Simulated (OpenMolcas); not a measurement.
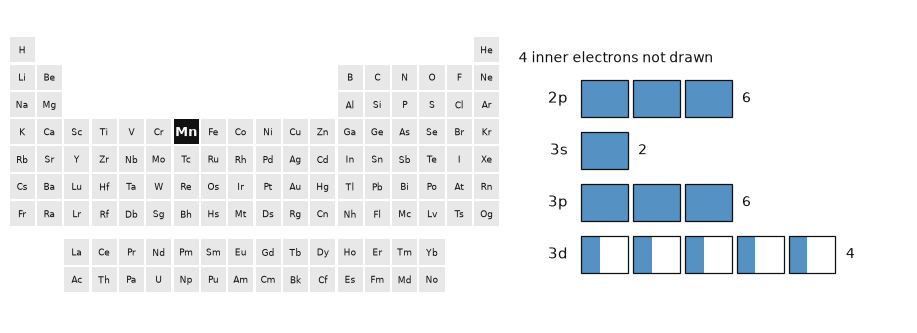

Left, the place of manganese in the periodic table; right, the outer shells of the leading configuration of the lowest level: a box for each of the 2l + 1 orbitals, shaded by the share of the shell that is filled, with the electron count at the right.

# Run report: Mn³⁺, multiconfigurational calculation (part 1 of 2)

Mn³⁺, among 4 point charges of −3 e at 1.58 Å, tetrahedron (Td), whose field is part of the energies. Computed at this level: state-averaged CASSCF, active space 4 electrons in the shell 3d, basis ANO-RCC-VDZP, DKH2 scalar Hamiltonian, spin-orbit coupling by RASSI with atomic mean-field integrals (OpenMolcas).

Summary:

- outcome: converged
- energy of the lowest spin-free term: −1167.48998 hartree
- energy of the lowest spin-orbit level: −1167.49115 hartree
- largest spread among components of a term: 0.0 cm⁻¹
- hardware: 1 thread of Arm Neoverse N1, 16 GiB of memory available, shared host
- wall time: 37 s
- peak memory: 0.35 GiB

Notes:

Without dynamic correlation the splittings between terms come out too large, often by 20 to 50 %. To bear in mind: point charges lack covalency, field too small at true ligand charges.

Input file:
```
&GATEWAY
Coord
1

Mn 0.0 0.0 0.0
Basis=ANO-RCC-VDZP
Group=NoSym
NoMove
AngMom=0.0 0.0 0.0
AMFI
XField
4 Angstrom 0
0.912213 0.912213 0.912213 -3.000000
0.912213 -0.912213 -0.912213 -3.000000
-0.912213 0.912213 -0.912213 -3.000000
-0.912213 -0.912213 0.912213 -3.000000
&SEWARD
&RASSCF
FileOrb=start.orb
Symmetry=1
Spin=5
nActEl=4 0 0
Inactive=9
Ras2=5
CIRoot=5 5 1
SDav=5
CIMx=300
Iter=120 100
PrWF=0.3
OrbListing=Nothing
MaxOrb=0
SupSym
1
10 10 11 12 13 14 23 24 25 26 27
>>> COPY $Project.JobIph JOB001
&RASSCF
FileOrb=start.orb
Symmetry=1
Spin=3
nActEl=4 0 0
Inactive=9
Ras2=5
CIRoot=45 45 1
SDav=45
CIMx=300
Iter=120 100
PrWF=0.3
OrbListing=Nothing
MaxOrb=0
SupSym
1
10 10 11 12 13 14 23 24 25 26 27
>>> COPY $Project.JobIph JOB002
&RASSCF
FileOrb=start.orb
Symmetry=1
Spin=1
nActEl=4 0 0
Inactive=9
Ras2=5
CIRoot=50 50 1
SDav=50
CIMx=300
Iter=120 100
PrWF=0.3
OrbListing=Nothing
MaxOrb=0
SupSym
1
10 10 11 12 13 14 23 24 25 26 27
>>> COPY $Project.JobIph JOB003
&RASSI
NrOfJobIphs=3 5 45 50
1 2 3 4 5
1 2 3 4 5 6 7 8 9 10 11 12 13 14 15 16 17 18 19 20 21 22 23 24 25 26 27
28 29 30 31 32 33 34 35 36 37 38 39 40 41 42 43 44 45
1 2 3 4 5 6 7 8 9 10 11 12 13 14 15 16 17 18 19 20 21 22 23 24 25 26 27
28 29 30 31 32 33 34 35 36 37 38 39 40 41 42 43 44 45 46 47 48 49 50
IphNames
JOB001
JOB002
JOB003
EJob
SpinOrbit
DIPRint=1.0
SOCoupling=1000.0
Subsets=2
Property=9
'ANGMOM' 1 'ANGMOM' 2 'ANGMOM' 3 'MLTPL  1' 1 'MLTPL  1' 2 'MLTPL  1' 3
'AMFI' 1 'AMFI' 2 'AMFI' 3
SOProperty=3
'ANGMOM' 1 'ANGMOM' 2 'ANGMOM' 3
```

The file start.orb holds starting orbitals from an earlier step. A driver script formed the levels outside the program, from RASSI's spin-orbit matrix and the active-space energies, averaged over the components of each term or state.

Launched with:
```bash
OMP_NUM_THREADS=1 MOLCAS_MEM=1689 MOLCAS_PROJECT=a pymolcas a.inp > a.log  # once for each step of the input, in one work folder
```

Log (extracts):
```
--- SEWARD ---
Basis set label: MN.ANO-RCC...5S4P2D1F.

      Electronic valence basis set:
      ------------------
      Associated Effective Charge  25.000000 au
      Associated Actual Charge     25.000000 au
      Nuclear Model: Point charge

      Shell  nPrim  nBasis  Cartesian Spherical Contaminant
         s      21       5        X
         p      15       4        X
         d      10       2                 X
         f       6       1                 X
                  Relativistic Douglas-Kroll-Hess integrals:
                    - DKH order of Hamiltonian: 2
                    - DKH order of Properties : 0
                  Atomic mean-field integrals
--- RASSCF ---
Wave function specifications:
      -----------------------------

      Number of closed shell electrons          18
      Number of electrons in active shells       4
      Max number of holes in RAS1 space          0
      Max nr of electrons in RAS3 space          0
      Number of inactive orbitals                9
      Number of active orbitals                  5
      Number of secondary orbitals              20
      Spin quantum number                      2.0
      State symmetry                             1
Orbital specifications:
      -----------------------

      Symmetry species                           1
                                                 a
      Frozen orbitals                            0
      Inactive orbitals                          9
      Active orbitals                            5
      RAS1 orbitals                              0
      RAS2 orbitals                              5
      RAS3 orbitals                              0
      Secondary orbitals                        20
      Deleted orbitals                           0
      Number of basis functions                 34
      Number of CSFs                             5
      Number of root(s) required                 5
      Iter CI   SX   CI       RASSCF       Energy    max ROT     max BLB   max BLB  Level Ln srch  Step   QN
          iter iter root      energy       change     param      element    value   shift minimum  type update
 Nr of preliminary CI iterations:   1
      Total energies have been shifted. Add                -1000.00 au
        1   1    7    0  -167.32575684    0.00E+00  -1.86E-01*   8  21 1 -3.37E-01*  0.00   0.00    SX    NO
        2   1    7    0  -167.44548771   -1.20E-01* -1.11E-01*   9  22 1  2.27E-01*  0.00   0.00    SX    NO
        3   1    7    0  -167.45928917   -1.38E-02*  7.79E-02    9  22 1 -1.25E-01*  0.00   0.00    SX    NO
        4   1    6    0  -167.46867248   -9.38E-03*  5.28E-02    9  22 1  9.46E-02*  0.00   0.00    SX    NO
        5   1    6    0  -167.47166827   -3.00E-03*  2.08E-02    9  22 1 -6.55E-02*  0.00   0.57    LS   YES
        6   1    5    0  -167.47582153   -4.15E-03*  3.23E-03   14  27 1  3.44E-03*  0.00   1.09    QN   YES
        7   1    5    0  -167.47586187   -4.03E-05* -7.49E-05    8  21 1  6.34E-04*  0.00   1.00    QN   YES
        8   1    4    0  -167.47586205   -1.81E-07*  1.12E-05    9  22 1  6.86E-05   0.00   1.14    QN   YES
        9   1    3    0  -167.47586205   -2.69E-09   1.52E-07    6  15 1 -8.78E-07   0.00   1.00    QN   YES
      Convergence after  9 iterations
       10   1    3    0  -167.47586205   -1.36E-12   1.52E-07    8  21 1 -1.14E-07   0.00   1.00    QN   YES
      Natural orbitals and occupation numbers for root  1
      sym 1:   1.000000   1.000000   1.000000   1.000000  -0.000000
      Natural orbitals and occupation numbers for root  2
      sym 1:   1.000000   1.000000   1.000000  -0.000000   1.000000
      Natural orbitals and occupation numbers for root  3
      sym 1:   1.000000   0.000000   1.000000   1.000000   1.000000
::    RASSCF root number  1 Total energy:  -1167.48997652
::    RASSCF root number  2 Total energy:  -1167.48997652
::    RASSCF root number  3 Total energy:  -1167.48997652
::    RASSCF root number  4 Total energy:  -1167.45469036
::    RASSCF root number  5 Total energy:  -1167.45469036
--- RASSCF ---
Wave function specifications:
      -----------------------------

      Number of closed shell electrons          18
      Number of electrons in active shells       4
      Max number of holes in RAS1 space          0
      Max nr of electrons in RAS3 space          0
      Number of inactive orbitals                9
      Number of active orbitals                  5
      Number of secondary orbitals              20
      Spin quantum number                      1.0
      State symmetry                             1
Orbital specifications:
      -----------------------

      Symmetry species                           1
                                                 a
      Frozen orbitals                            0
      Inactive orbitals                          9
      Active orbitals                            5
      RAS1 orbitals                              0
      RAS2 orbitals                              5
      RAS3 orbitals                              0
      Secondary orbitals                        20
      Deleted orbitals                           0
      Number of basis functions                 34
      Number of CSFs                            45
      Number of root(s) required                45
      Iter CI   SX   CI       RASSCF       Energy    max ROT     max BLB   max BLB  Level Ln srch  Step   QN
          iter iter root      energy       change     param      element    value   shift minimum  type update
 Nr of preliminary CI iterations:   1
      Total energies have been shifted. Add                -1000.00 au
        1   1    4    0  -167.31411719    0.00E+00   2.36E-02   13  26 1 -1.78E-02*  0.00   0.00    SX    NO
        2   1    6    0  -167.31505111   -9.34E-04* -1.34E-02    9  20 1 -2.65E-02*  0.00   0.00    SX    NO
        3   1    6    0  -167.31528232   -2.31E-04*  1.06E-02    9  20 1  1.65E-02*  0.00   0.00    SX    NO
        4   1    6    0  -167.31539603   -1.14E-04*  7.78E-03    9  20 1 -1.26E-02*  0.00   0.00    SX    NO
        5   1    6    0  -167.31546192   -6.59E-05* -3.26E-03    9  20 1  9.32E-03*  0.00   0.58    LS   YES
        6   1    4    0  -167.31554018   -7.83E-05*  3.36E-05    9  20 1  1.41E-04*  0.00   1.01    QN   YES
        7   1    3    0  -167.31554019   -1.33E-08* -2.57E-07    9  20 1  2.58E-06   0.00   1.01    QN   YES
        8   1    2    0  -167.31554019    6.82E-13   3.17E-08    9  20 1  2.10E-07   0.00   0.24    QN   YES
      Convergence after  8 iterations
        9   1    2    0  -167.31554019   -2.27E-12   3.17E-08    7  21 1  6.26E-08   0.00   0.24    QN   YES
      Natural orbitals and occupation numbers for root  1
      sym 1:   0.082872   0.115933   0.994561   0.913009   1.893625
      Natural orbitals and occupation numbers for root  2
      sym 1:   0.082022   0.879103   1.855064   0.149861   1.033949
      Natural orbitals and occupation numbers for root  3
      sym 1:   0.908444   0.120496   1.888360   0.082775   0.999925
::    RASSCF root number  1 Total energy:  -1167.41341059
::    RASSCF root number  2 Total energy:  -1167.41341059
::    RASSCF root number  3 Total energy:  -1167.41341059
::    RASSCF root number  4 Total energy:  -1167.39665333
::    RASSCF root number  5 Total energy:  -1167.39665333
::    RASSCF root number  6 Total energy:  -1167.39665333
::    RASSCF root number  7 Total energy:  -1167.38238483
::    RASSCF root number  8 Total energy:  -1167.38238483
::    RASSCF root number  9 Total energy:  -1167.38238483
::    RASSCF root number 10 Total energy:  -1167.37111351
::    RASSCF root number 11 Total energy:  -1167.37111351
::    RASSCF root number 12 Total energy:  -1167.37111351
::    RASSCF root number 13 Total energy:  -1167.36379248
::    RASSCF root number 14 Total energy:  -1167.36379248
::    RASSCF root number 15 Total energy:  -1167.36312984
::    RASSCF root number 16 Total energy:  -1167.36312984
::    RASSCF root number 17 Total energy:  -1167.36312984
::    RASSCF root number 18 Total energy:  -1167.34289180
::    RASSCF root number 19 Total energy:  -1167.34289180
::    RASSCF root number 20 Total energy:  -1167.34289180
::    RASSCF root number 21 Total energy:  -1167.34041321
::    RASSCF root number 22 Total energy:  -1167.33743834
::    RASSCF root number 23 Total energy:  -1167.33743834
::    RASSCF root number 24 Total energy:  -1167.33743834
::    RASSCF root number 25 Total energy:  -1167.33705279
::    RASSCF root number 26 Total energy:  -1167.33705279
::    RASSCF root number 27 Total energy:  -1167.31984524
::    RASSCF root number 28 Total energy:  -1167.31119216
::    RASSCF root number 29 Total energy:  -1167.31119216
::    RASSCF root number 30 Total energy:  -1167.31119216
--- RASSCF ---
Wave function specifications:
      -----------------------------

      Number of closed shell electrons          18
      Number of electrons in active shells       4
      Max number of holes in RAS1 space          0
      Max nr of electrons in RAS3 space          0
      Number of inactive orbitals                9
      Number of active orbitals                  5
      Number of secondary orbitals              20
      Spin quantum number                      0.0
      State symmetry                             1
Orbital specifications:
      -----------------------

      Symmetry species                           1
                                                 a
      Frozen orbitals                            0
      Inactive orbitals                          9
      Active orbitals                            5
      RAS1 orbitals                              0
      RAS2 orbitals                              5
      RAS3 orbitals                              0
      Secondary orbitals                        20
      Deleted orbitals                           0
      Number of basis functions                 34
      Number of CSFs                            50
      Number of root(s) required                50
      Iter CI   SX   CI       RASSCF       Energy    max ROT     max BLB   max BLB  Level Ln srch  Step   QN
          iter iter root      energy       change     param      element    value   shift minimum  type update
 Nr of preliminary CI iterations:   1
      Total energies have been shifted. Add                -1000.00 au
        1   1    3    0  -167.23609123    0.00E+00  -1.03E-02   10  23 1 -9.31E-03*  0.00   0.00    SX    NO
        2   1    6    0  -167.23632658   -2.35E-04* -4.98E-03    9  20 1 -1.33E-02*  0.00   0.00    SX    NO
        3   1    6    0  -167.23638229   -5.57E-05* -3.95E-03    9  20 1  8.24E-03*  0.00   0.00    SX    NO
        4   1    5    0  -167.23641087   -2.86E-05*  2.91E-03    9  20 1 -6.35E-03*  0.00   0.00    SX    NO
        5   1    5    0  -167.23642711   -1.62E-05* -1.23E-03    9  20 1  4.70E-03*  0.00   0.57    LS   YES
        6   1    4    0  -167.23644709   -2.00E-05*  1.05E-05    9  20 1  2.61E-05   0.00   1.01    QN   YES
        7   1    3    0  -167.23644709   -9.29E-10  -2.58E-07    6  15 1  1.22E-06   0.00   1.01    QN   YES
      Convergence after  7 iterations
        8   1    3    0  -167.23644709   -5.46E-12  -2.58E-07    6  15 1  1.76E-07   0.00   1.01    QN   YES
      Natural orbitals and occupation numbers for root  1
      sym 1:   0.051284   0.051284   1.923073   1.923073   0.051284
      Natural orbitals and occupation numbers for root  2
      sym 1:   0.034130   0.112021   1.862129   1.072925   0.918794
      Natural orbitals and occupation numbers for root  3
      sym 1:   0.295088   0.037362   1.253697   1.682287   0.731566
::    RASSCF root number  1 Total energy:  -1167.39377195
::    RASSCF root number  2 Total energy:  -1167.36563945
::    RASSCF root number  3 Total energy:  -1167.36563945
::    RASSCF root number  4 Total energy:  -1167.36563945
::    RASSCF root number  5 Total energy:  -1167.33885478
::    RASSCF root number  6 Total energy:  -1167.33885478
::    RASSCF root number  7 Total energy:  -1167.33885478
::    RASSCF root number  8 Total energy:  -1167.32776626
::    RASSCF root number  9 Total energy:  -1167.32776626
::    RASSCF root number 10 Total energy:  -1167.32142842
::    RASSCF root number 11 Total energy:  -1167.31534830
::    RASSCF root number 12 Total energy:  -1167.31534830
::    RASSCF root number 13 Total energy:  -1167.31534830
::    RASSCF root number 14 Total energy:  -1167.30898166
::    RASSCF root number 15 Total energy:  -1167.30898166
::    RASSCF root number 16 Total energy:  -1167.30898166
::    RASSCF root number 17 Total energy:  -1167.30815801
::    RASSCF root number 18 Total energy:  -1167.28895291
::    RASSCF root number 19 Total energy:  -1167.28895291
::    RASSCF root number 20 Total energy:  -1167.28523587
::    RASSCF root number 21 Total energy:  -1167.28523587
::    RASSCF root number 22 Total energy:  -1167.28523587
::    RASSCF root number 23 Total energy:  -1167.27913002
::    RASSCF root number 24 Total energy:  -1167.27913002
::    RASSCF root number 25 Total energy:  -1167.27913002
::    RASSCF root number 26 Total energy:  -1167.26423157
::    RASSCF root number 27 Total energy:  -1167.24557202
::    RASSCF root number 28 Total energy:  -1167.24557202
::    RASSCF root number 29 Total energy:  -1167.24176532
::    RASSCF root number 30 Total energy:  -1167.23126884
```

(Continued in part 2.)
